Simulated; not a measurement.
# InAs (F-43m): cost and accuracy of phonon frequencies, part 2 of 3

Aim: how much do the phonons of InAs (F-43m) hang on the functional and the potentials, and what does each cost?

DFT PBEsol, scalar-relativistic, plane waves, PAW; PAW set soft_1 (the session's first sound run).

So far. Step 3 (Relaxing to small forces for the phonons): The forces vanish by symmetry and the pressure is 0.008 GPa, within the tolerances set. The cell now holds 28.19 Å³/atom.

The database entry behind the starting cell differs from later determinations by our own check (about 0.4 % short), so it need not match the best structure at ambient conditions.

### 4. Phonons at this level, cutoff 420 eV, level PBEsol, PAW; PAW set soft 1

Phonons at the base level, against which the other rungs are read.

Input file input.yaml:

```yaml
crystal:
  lattice:
    - [0.0, 3.0435397008, 3.0435397008]
    - [3.0435397008, 0.0, 3.0435397008]
    - [3.0435397008, 3.0435397008, 0.0]
  atoms:
    - { symbol: In, position: [0.0, 0.0, 0.0] }
    - { symbol: As, position: [0.25, 0.25, 0.25] }
kpoints:
  mp_grid: { grid: [12, 12, 12] }
hamiltonian:
  xc: pbesol
  pseudopotentials: { kind: paw, paw: { folder: soft_1 }, xc_functional: pbe }
scf:
  occupations: { method: methfessel_paxton, width: 0.2 }
output:
  eigenvalues: true
phonons:
  method: dfpt
```

The run is started by

```bash
$ dft run input.yaml --threads 4 --pin off --max-ram 16384MiB --backend cpu --events-out ev --progress --plain --runs-dir out
```

Numbers of over 12 decimals in the logs are rounded to 6 here.

The program printed:

```text
zone centre: on kpoints.mp_grid the ground state, and the responses unless they are solved on pairs of k-points, stand on 163 of the mesh's 1728 k-points, reduced under 8 symmetry operations, with k and −k counted as one. Each operation leaves every solved displacement unchanged or reverses it
[...]
Crystal: 2 atoms, lattice volume = 56.385 Å³
Basis set: ecut = 420 eV, 1067 PW (Γ), exchange–correlation on 60×60×60 points (8 copies of the dense FFT grid, shifted against one another)
Bands: 18, of which v1, the nominal top of the filled ones, is band 14 counted from 1 (13 counted from 0)
Symmetry: 24 space group operations
k-points: 163 of 1728 (irreducible under 8 space group operations, time reversal used)
[...]
SCF iter   1: F=—  HF=-10338.986115 eV  |F-HF|=—  |Δ(HF+E_count)|=         —  Δρ=2.82e-2  dr2=3.59e-1  ethr=3.10e-3  ⟨swp⟩=5.2  Hψ=14832  notcnv=0
[...]
SCF iter  10: F=-10338.896389 eV  HF=-10338.896389 eV  |F-HF|=0.00e0  |Δ(HF+E_count)|=  2.18e-11  S|Δr|=    0.00e0  Δρ=2.31e-8  dr2=1.66e-13  ethr=1.00e-12  ⟨swp⟩=5.4  Hψ=11407  notcnv=0
SCF 1 converged in 10 iterations: F = -10338.896389 eV  dr2 = 1.66e-13
[...]
DFPT response loops at Γ: preconditioner auto → Kerker (q_TF=auto, 2.428 Å⁻¹) (partly filled bands, converged f_vac=0.092); β = 1.00, the filter's whole step (`scf.mixing.beta` (0.50) is not read by the response loops under this deck's `scf.mixing.preconditioner`; to damp them name `kerker` or `kerker_dos`, under which they read `scf.mixing.beta`, and type it under 1.00, their step now; both keys bind the ground state too); Broyden in place of MSR1
SCF converged after 10 iterations
[...]
Free energy (F): -10338.896389 eV
[...]
Internal energy: -10338.896832 eV  (E = F + TS)
E sigma→0 (E₀):  -10338.896500 eV
Entropy (-TS):   0.000443 eV (0.222 meV/atom)
Fermi energy:    7.321092 eV
[...]
--- Band table (eV; the first three rows and the last of 163) ---
  k-point 0: bands = [... 10 lower, -4.4882, 6.8893, 7.2772, 7.2772, 7.2772, 11.1364, 11.1364, 11.1364]
  k-point 1: bands = [... 10 lower, -4.4177, 5.9342, 7.1880, 7.1880, 7.9895, 11.1505, 11.2689, 11.2689]
  k-point 2: bands = [... 10 lower, -4.2139, 4.7377, 6.9710, 6.9710, 8.4038, 11.4897, 11.5721, 11.5721]
  k-point 162: bands = [... 10 lower, -2.4979, 1.6285, 4.3780, 4.4615, 11.3742, 11.4840, 12.1527, 13.2544]
--- Phonons (Γ-DFPT): 2 representative perturbations + reference, on 163 of 1728 k-points (Σ response iterations 6) ---
  k mesh reduced under 8 symmetry operations, with k and −k counted as one. Each operation leaves every solved displacement unchanged or reverses it
  ASR residual: 5.221e-5 → 0.000e0 eV/Å²; symmetrization residual: 1.405e-5 eV/Å²
  ASR residual per site (eV/Å²): 5.22e-5 4.18e-5
  Γ frequencies (cm⁻¹): 0.00 0.00 0.00 207.97 207.97 207.97
  non-analytic LO–TO correction: not included (Born effective charges unavailable; polar crystals: no LO–TO splitting at Γ)
```

Run time: 15 s. Hardware: 4 threads of Arm Neoverse V1, shared host; peak memory 0.76 GiB; 55 s of CPU time.

Numbers from this step:

* sum-rule residual before enforcement: 5.22e-5 eV/Å²
* point group: -43m
* highest optical mode at the zone centre (no LO-TO term): 208.0 cm⁻¹
* lowest optical zone-centre mode: 208.0 cm⁻¹

Patterns of degenerate modes are one choice out of their space. Modes at Γ, with each element's share of the kinetic energy:

| mode | frequency (cm⁻¹) | symmetry | In % | As % |
| --- | --- | --- | --- | --- |
| 1 | 0.0 | acoustic | 61 | 39 |
| 2 | 0.0 | acoustic | 61 | 39 |
| 3 | 0.0 | acoustic | 61 | 39 |
| 4 | 208.0 | T2 | 39 | 61 |
| 5 | 208.0 | T2 | 39 | 61 |
| 6 | 208.0 | T2 | 39 | 61 |

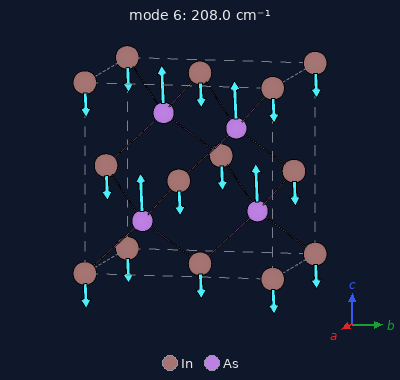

Displacement patterns of mode 6 at Γ; arrows are exaggerated. Bonds to atoms that aren't drawn are left out. Some periodic images of atoms are drawn too.

Acoustic zeros apart, the lowest mode solved is real, 208 cm⁻¹.

### 5. Relaxation at the next level, cutoff 420 eV, level LDA, PAW; PAW set soft 1

LDA is the simplest rung. It overbinds, so a smaller cell is to be expected. The cell is relaxed at this level first, starting from the base cell; the level goes from PBEsol, PAW; PAW set soft_1 to LDA, PAW; PAW set soft_1.

This step: DFT LDA, scalar-relativistic, plane waves, PAW; PAW set soft_1.

input.yaml, the sections that differ from step 4:

```yaml
hamiltonian:
  xc: lda
  pseudopotentials: { kind: paw, paw: { folder: soft_1 }, xc_functional: pbe }
output:
  forces: true
  stress: true
  eigenvalues: true
relax:
  adjacent_minimum: "off"
  f_tol: 0.001
  max_steps: 60
  cell: { stress_tol: 0.01 }
# crystal, kpoints, scf: as in step 4
# phonons: removed
```

The program printed:

```text
[...]
Crystal: 2 atoms, lattice volume = 56.385 Å³
Basis set: ecut = 420 eV, 1067 PW (Γ)
Bands: 18, of which v1, the nominal top of the filled ones, is band 14 counted from 1 (13 counted from 0)
Symmetry: 24 space group operations
[...]
k-points: 72 of 1728 (time reversal used)
[...]
k-point 71: bands = [... 10 lower, -2.3913, 1.6728, 4.4769, 4.5506, 11.6600, 11.7170, 12.3976, 13.4862]
--- Relaxed structure (4 steps of the walk, 4 accepted, 1 SCFs on fresh bases) ---
[...]
cell:  # Å, volume = 54.7004 Å³
    - [0, 3.012914, 3.012914]
    - [3.012914, 0, 3.012914]
    - [3.012914, 3.012914, 0]
  atoms:
    - { symbol: In, position: [0, 0, 0] }
    - { symbol: As, position: [0.25, 0.25, 0.25] }
[key lines of the parts left out:]
SCF converged after 5 iterations
Free energy (F): -10231.302167 eV
Fermi energy:    7.541885 eV
P = ⅓ Tr σ = -0.0029 GPa (-0.029 kbar)
```

Wall time 11 s (4 threads); peak memory 0.42 GiB.

Relaxation path:

| step | energy less that of the first step (eV) | largest force component (eV/Å) | pressure (GPa) | volume (Å³) |
| --- | --- | --- | --- | --- |
| 1 | 0.0000 | 0.0000 | -1.70 | 56.39 |
| 2 | -0.0081 | 0.0000 | 0.72 | 54.07 |
| 3 | -0.0094 | 0.0000 | -0.04 | 54.74 |
| 4 | -0.0094 | 0.0000 | 0.00 | 54.70 |
| 5* | -0.0092 | 0.0000 | 0.00 | 54.70 |

Relaxation steps marked * repeat the geometry before them on a plane-wave basis chosen anew for their cell, so energy and pressure can jump there.

The run keeps the 24 symmetry operations that it works with, so distortions that break them were not tested.

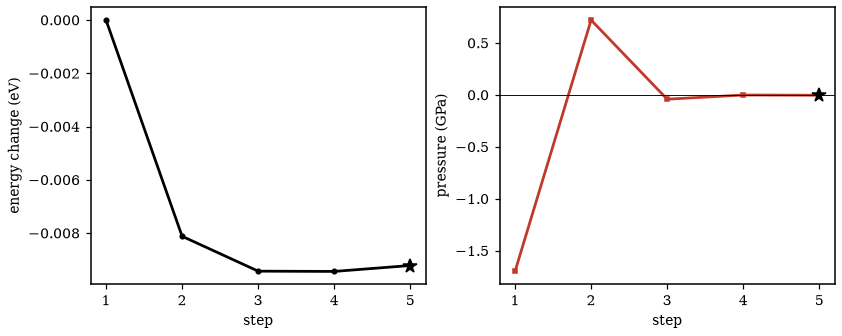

Energy and pressure along the relaxation. Stars mark steps on a basis chosen anew.

| conventional cell, symmetrised | before | after | change |
| --- | --- | --- | --- |
| a (Å) | 6.087 | 6.026 | -1.0 % |
| b (Å) | 6.087 | 6.026 | -1.0 % |
| c (Å) | 6.087 | 6.026 | -1.0 % |
| volume (Å³/atom) | 28.19 | 27.35 | -3.0 % |

The relaxed structure:

```xyz
2
Lattice="0.0000 3.0129 3.0129 3.0129 0.0000 3.0129 3.0129 3.0129 0.0000" Properties=species:S:1:pos:R:3 pbc="T T T"
In    0.0000    0.0000    0.0000
As    1.5065    1.5065    1.5065
```

This step gave:

```
pressure        : -0.002881 GPa
volume per atom : 27.35 Å³
```

The volume is 27.35 Å³/atom, -3.0 % against the base level.

The cell shrank by 3.0 % in volume.

### 6. Phonons at this level, cutoff 420 eV, level LDA, PAW; PAW set soft 1

Phonons at this level's own cell.

input.yaml, the sections that differ from step 5:

```yaml
crystal:
  lattice:
    - [0.0, 3.0129142227, 3.0129142227]
    - [3.0129142227, 0.0, 3.0129142227]
    - [3.0129142227, 3.0129142227, 0.0]
  atoms:
    - { symbol: In, position: [0.0, 0.0, 0.0] }
    - { symbol: As, position: [0.25, 0.25, 0.25] }
output:
  eigenvalues: true
phonons:
  method: dfpt
# kpoints, hamiltonian, scf: as in step 5
# relax: removed
```

The program printed:

```text
[...]
Crystal: 2 atoms, lattice volume = 54.700 Å³
Basis set: ecut = 420 eV, 1067 PW (Γ), exchange–correlation on 60×60×60 points (8 copies of the dense FFT grid, shifted against one another)
Bands: 18, of which v1, the nominal top of the filled ones, is band 14 counted from 1 (13 counted from 0)
Symmetry: 24 space group operations
k-points: 163 of 1728 (irreducible under 8 space group operations, time reversal used)
[...]
k-point 1: bands = [... 10 lower, -4.4325, 6.1300, 7.4047, 7.4047, 8.2212, 11.3622, 11.4776, 11.4776]
  k-point 2: bands = [... 10 lower, -4.2171, 4.8972, 7.1760, 7.1760, 8.6237, 11.7281, 11.7919, 11.7919]
  k-point 162: bands = [... 10 lower, -2.3913, 1.6728, 4.4769, 4.5506, 11.6600, 11.7170, 12.3976, 13.4862]
[...]
ASR residual: 8.931e-5 → 0.000e0 eV/Å²; symmetrization residual: 1.604e-5 eV/Å²
  ASR residual per site (eV/Å²): 8.93e-5 4.55e-5
  Γ frequencies (cm⁻¹): 0.00 0.00 0.00 213.70 213.70 213.70
[...]
[key lines of the parts left out:]
SCF converged after 9 iterations
Free energy (F): -10231.302168 eV
Fermi energy:    7.541885 eV
```

It took 16 s on 4 threads; peak memory 0.73 GiB.

The highest optical mode at the zone centre (no LO-TO term) is 213.7 cm⁻¹, +5.7 cm⁻¹ against the base run, at a volume -3.0 % from the base.

### 7. Relaxation at the next level, cutoff 420 eV, level PBE, PAW; PAW set soft 1

PBE is the common GGA; it tends to give cells a little large. The cell is relaxed at this level first, starting from the base cell; the level goes from PBEsol, PAW; PAW set soft_1 to PBE, PAW; PAW set soft_1.

This step: DFT PBE, scalar-relativistic, plane waves, PAW; PAW set soft_1.

Input file input.yaml:

```yaml
crystal:
  lattice:
    - [0.0, 3.0435397008, 3.0435397008]
    - [3.0435397008, 0.0, 3.0435397008]
    - [3.0435397008, 3.0435397008, 0.0]
  atoms:
    - { symbol: In, position: [0.0, 0.0, 0.0] }
    - { symbol: As, position: [0.25, 0.25, 0.25] }
kpoints:
  mp_grid: { grid: [12, 12, 12] }
hamiltonian:
  xc: pbe
  pseudopotentials: { kind: paw, paw: { folder: soft_1 } }
scf:
  occupations: { method: methfessel_paxton, width: 0.2 }
output:
  forces: true
  stress: true
  eigenvalues: true
relax:
  adjacent_minimum: "off"
  f_tol: 0.001
  max_steps: 60
  cell: { stress_tol: 0.01 }
```

The program printed:

```text
[...]
Crystal: 2 atoms, lattice volume = 56.385 Å³
Basis set: ecut = 420 eV, 1067 PW (Γ), exchange–correlation on 60×60×60 points (8 copies of the dense FFT grid, shifted against one another)
Bands: 18, of which v1, the nominal top of the filled ones, is band 14 counted from 1 (13 counted from 0)
Symmetry: 24 space group operations
[...]
k-points: 72 of 1728 (time reversal used)
[...]
k-point 71: bands = [... 10 lower, -2.8702, 1.3800, 4.1321, 4.2256, 10.7213, 11.0750, 11.6189, 12.8597]
--- Relaxed structure (4 steps of the walk, 4 accepted, 1 SCFs on fresh bases) ---
[...]
cell:  # Å, volume = 59.1980 Å³
    - [0, 3.093326, 3.093326]
    - [3.093326, 0, 3.093326]
    - [3.093326, 3.093326, 0]
  atoms:
    - { symbol: In, position: [0, 0, 0] }
    - { symbol: As, position: [0.25, 0.25, 0.25] }
[key lines of the parts left out:]
SCF converged after 7 iterations
Free energy (F): -10454.544592 eV
Fermi energy:    6.848353 eV
P = ⅓ Tr σ = -0.0018 GPa (-0.018 kbar)
```

Wall time 11 s (4 threads); peak memory 0.44 GiB; 41 s of CPU time.

The steps of the relaxation:

| step | energy less that of the first step (eV) | largest force component (eV/Å) | pressure (GPa) | volume (Å³) |
| --- | --- | --- | --- | --- |
| 1 | 0.0000 | 0.0000 | 2.65 | 56.39 |
| 2 | -0.0194 | 0.0000 | -0.74 | 60.14 |
| 3 | -0.0217 | 0.0000 | -0.07 | 59.28 |
| 4 | -0.0217 | 0.0000 | 0.00 | 59.20 |
| 5* | -0.0222 | 0.0000 | 0.00 | 59.20 |

Relaxation steps marked * repeat the geometry before them on a plane-wave basis chosen anew for their cell, so energy and pressure can jump there.

Forces are held to the 24 operations that the run works with; a distortion that breaks them can't arise in this run.

| conventional cell, symmetrised | before | after | change |
| --- | --- | --- | --- |
| a (Å) | 6.087 | 6.187 | +1.6 % |
| b (Å) | 6.087 | 6.187 | +1.6 % |
| c (Å) | 6.087 | 6.187 | +1.6 % |
| volume (Å³/atom) | 28.19 | 29.60 | +5.0 % |

The relaxed structure:

```xyz
2
Lattice="0.0000 3.0933 3.0933 3.0933 0.0000 3.0933 3.0933 3.0933 0.0000" Properties=species:S:1:pos:R:3 pbc="T T T"
In    0.0000    0.0000    0.0000
As    1.5467    1.5467    1.5467
```

The volume is 29.60 Å³/atom, +5.0 % against the base level.

### 8. Phonons at this level, cutoff 420 eV, level PBE, PAW; PAW set soft 1

Phonons at this level's own cell.

input.yaml, the sections that differ from step 7:

```yaml
crystal:
  lattice:
    - [0.0, 3.0933257644, 3.0933257644]
    - [3.0933257644, 0.0, 3.0933257644]
    - [3.0933257644, 3.0933257644, 0.0]
  atoms:
    - { symbol: In, position: [0.0, 0.0, 0.0] }
    - { symbol: As, position: [0.25, 0.25, 0.25] }
output:
  eigenvalues: true
phonons:
  method: dfpt
# kpoints, hamiltonian, scf: as in step 7
# relax: removed
```

The program printed:

```text
[...]
Crystal: 2 atoms, lattice volume = 59.198 Å³
Basis set: ecut = 420 eV, 1139 PW (Γ), exchange–correlation on 60×60×60 points (8 copies of the dense FFT grid, shifted against one another)
Bands: 18, of which v1, the nominal top of the filled ones, is band 14 counted from 1 (13 counted from 0)
Symmetry: 24 space group operations
k-points: 163 of 1728 (irreducible under 8 space group operations, time reversal used)
[...]
k-point 1: bands = [... 10 lower, -4.5764, 5.4208, 6.7224, 6.7224, 7.4273, 10.6959, 10.8082, 10.8082]
  k-point 2: bands = [... 10 lower, -4.3922, 4.3035, 6.5241, 6.5241, 7.8505, 10.9983, 11.0933, 11.0933]
  k-point 162: bands = [... 10 lower, -2.8702, 1.3800, 4.1321, 4.2256, 10.7213, 11.0750, 11.6189, 12.8597]
[...]
ASR residual: 1.954e-5 → 0.000e0 eV/Å²; symmetrization residual: 9.521e-6 eV/Å²
  ASR residual per site (eV/Å²): 1.95e-5 3.08e-6
  Γ frequencies (cm⁻¹): 0.00 0.00 0.00 198.13 198.13 198.13
[...]
[key lines of the parts left out:]
SCF converged after 10 iterations
Free energy (F): -10454.544592 eV
Fermi energy:    6.848353 eV
```

Wall time 17 s (4 threads); peak memory 0.78 GiB.

Patterns of degenerate modes are one choice out of their space. The modes at Γ (shares of kinetic energy by element, %):

| mode | frequency (cm⁻¹) | symmetry | In % | As % |
| --- | --- | --- | --- | --- |
| 1 | 0.0 | acoustic | 61 | 39 |
| 2 | 0.0 | acoustic | 61 | 39 |
| 3 | 0.0 | acoustic | 61 | 39 |
| 4 | 198.1 | T2 | 39 | 61 |
| 5 | 198.1 | T2 | 39 | 61 |
| 6 | 198.1 | T2 | 39 | 61 |

The highest optical mode at the zone centre (no LO-TO term) is 198.1 cm⁻¹, -9.8 cm⁻¹ against the base run, at a volume +5.0 % from the base.

### 9. Relaxation at the next level, cutoff 420 eV, level PBE+D3(BJ), PAW; PAW set soft 1

PBE is the common GGA; it tends to give cells a little large. A dispersion correction is added, which pulls weakly bound parts together and so changes the cell and the soft modes. The cell is relaxed at this level first, starting from the base cell; the level goes from PBEsol, PAW; PAW set soft_1 to PBE+D3(BJ), PAW; PAW set soft_1. More than one thing changes, so a shift can't be laid on one alone.

This step: DFT PBE+D3(BJ), scalar-relativistic, plane waves, PAW; PAW set soft_1.

Input file input.yaml:

```yaml
crystal:
  lattice:
    - [0.0, 3.0435397008, 3.0435397008]
    - [3.0435397008, 0.0, 3.0435397008]
    - [3.0435397008, 3.0435397008, 0.0]
  atoms:
    - { symbol: In, position: [0.0, 0.0, 0.0] }
    - { symbol: As, position: [0.25, 0.25, 0.25] }
kpoints:
  mp_grid: { grid: [12, 12, 12] }
hamiltonian:
  xc: pbe
  dispersion: d3bj
  pseudopotentials: { kind: paw, paw: { folder: soft_1 } }
scf:
  occupations: { method: methfessel_paxton, width: 0.2 }
output:
  forces: true
  stress: true
  eigenvalues: true
relax:
  adjacent_minimum: "off"
  f_tol: 0.001
  max_steps: 60
  cell: { stress_tol: 0.01 }
```

The program printed:

```text
[...]
Crystal: 2 atoms, lattice volume = 56.385 Å³
Basis set: ecut = 420 eV, 1067 PW (Γ), exchange–correlation on 60×60×60 points (8 copies of the dense FFT grid, shifted against one another)
Bands: 18, of which v1, the nominal top of the filled ones, is band 14 counted from 1 (13 counted from 0)
Symmetry: 24 space group operations
[...]
k-points: 72 of 1728 (time reversal used)
[...]
k-point 71: bands = [... 10 lower, -2.4793, 1.7022, 4.4472, 4.5356, 11.3406, 11.5497, 12.1823, 13.3405]
--- Relaxed structure (3 steps of the walk, 3 accepted, 1 SCFs on fresh bases) ---
[...]
cell:  # Å, volume = 57.0606 Å³
    - [0, 3.055639, 3.055639]
    - [3.055639, 0, 3.055639]
    - [3.055639, 3.055639, 0]
  atoms:
    - { symbol: In, position: [0, 0, 0] }
    - { symbol: As, position: [0.25, 0.25, 0.25] }
[key lines of the parts left out:]
SCF converged after 6 iterations
Free energy (F): -10455.156196 eV
Fermi energy:    7.307286 eV
P = ⅓ Tr σ = -0.0042 GPa (-0.042 kbar)
```

The job ended after 8.9 s (4 threads; peak memory 0.43 GiB).

Relaxation path:

```
step  energy less that of the first step (eV)  largest force component (eV/Å)  pressure (GPa)  volume (Å³)
   1                                   0.0000                          0.0000            0.66        56.39
   2                                  -0.0010                          0.0000           -0.23        57.30
   3                                  -0.0013                          0.0000            0.00        57.06
  4*                                  -0.0014                          0.0000            0.00        57.06
```

Relaxation steps marked * repeat the geometry before them on a plane-wave basis chosen anew for their cell, so energy and pressure can jump there.

The run keeps the 24 symmetry operations that it works with, so distortions that break them were not tested.

| conventional cell, symmetrised | before | after | change |
| --- | --- | --- | --- |
| a (Å) | 6.087 | 6.111 | +0.4 % |
| b (Å) | 6.087 | 6.111 | +0.4 % |
| c (Å) | 6.087 | 6.111 | +0.4 % |
| volume (Å³/atom) | 28.19 | 28.53 | +1.2 % |

The relaxed structure:

```cif
data_structure
_symmetry_space_group_name_H-M 'P 1'
_symmetry_Int_Tables_number 1
_cell_length_a 4.3213
_cell_length_b 4.3213
_cell_length_c 4.3213
_cell_angle_alpha 60.000
_cell_angle_beta 60.000
_cell_angle_gamma 60.000
_cell_volume 57.06
loop_
_atom_site_label
_atom_site_type_symbol
_atom_site_fract_x
_atom_site_fract_y
_atom_site_fract_z
_atom_site_occupancy
In1 In 0.00000 0.00000 0.00000 1
As2 As 0.25000 0.25000 0.25000 1
```

The volume is 28.53 Å³/atom, +1.2 % against the base level.

The cell grew by 1.2 % in volume.

### 10. Phonons at this level, cutoff 420 eV, level PBE+D3(BJ), PAW; PAW set soft 1

Phonons at this level's own cell.

input.yaml, the sections that differ from step 9:

```yaml
crystal:
  lattice:
    - [0.0, 3.0556390382, 3.0556390382]
    - [3.0556390382, 0.0, 3.0556390382]
    - [3.0556390382, 3.0556390382, 0.0]
  atoms:
    - { symbol: In, position: [0.0, 0.0, 0.0] }
    - { symbol: As, position: [0.25, 0.25, 0.25] }
output:
  eigenvalues: true
phonons:
  method: dfpt
# kpoints, hamiltonian, scf: as in step 9
# relax: removed
```

The program printed:

```text
[...]
Crystal: 2 atoms, lattice volume = 57.061 Å³
Basis set: ecut = 420 eV, 1139 PW (Γ), exchange–correlation on 60×60×60 points (8 copies of the dense FFT grid, shifted against one another)
Bands: 18, of which v1, the nominal top of the filled ones, is band 14 counted from 1 (13 counted from 0)
Symmetry: 24 space group operations
k-points: 163 of 1728 (irreducible under 8 space group operations, time reversal used)
[...]
ASR residual: 8.069e-5 → 0.000e0 eV/Å²; symmetrization residual: 9.321e-6 eV/Å²
  pairwise dispersion correction: d3bj (s6 = 1.0, s8 = 0.7875, a1 = 0.4289, a2_bohr = 4.4407), with the weights of each atom's references fixed at the reference crystal's, and the forces and stress that the weights' published response gives there kept as a pressure on the atom's counted neighbours (hamiltonian.dispersion)
  ASR residual per site (eV/Å²): 5.59e-5 8.07e-5
  Γ frequencies (cm⁻¹): 0.00 0.00 0.00 207.99 207.99 207.99
[...]
[key lines of the parts left out:]
SCF converged after 9 iterations
Free energy (F): -10455.156196 eV
Fermi energy:    7.307285 eV
```

It took 16 s on 4 threads; peak memory 0.77 GiB; 60 s of CPU time.

The highest optical mode at the zone centre (no LO-TO term) is 208.0 cm⁻¹, +0.0 cm⁻¹ against the base run, at a volume +1.2 % from the base.

(Part 2 of 3 ends here.)

[Logs are printed without paths, hosts, clocks, repeated set-up lines and the standing remarks that a program may print on its own settings, such as how far it seeks lower states.]

[Hosts, paths, dates, database ids (printed as entryN), source tags and the programs' standing remarks are cut or masked in the printed files.]
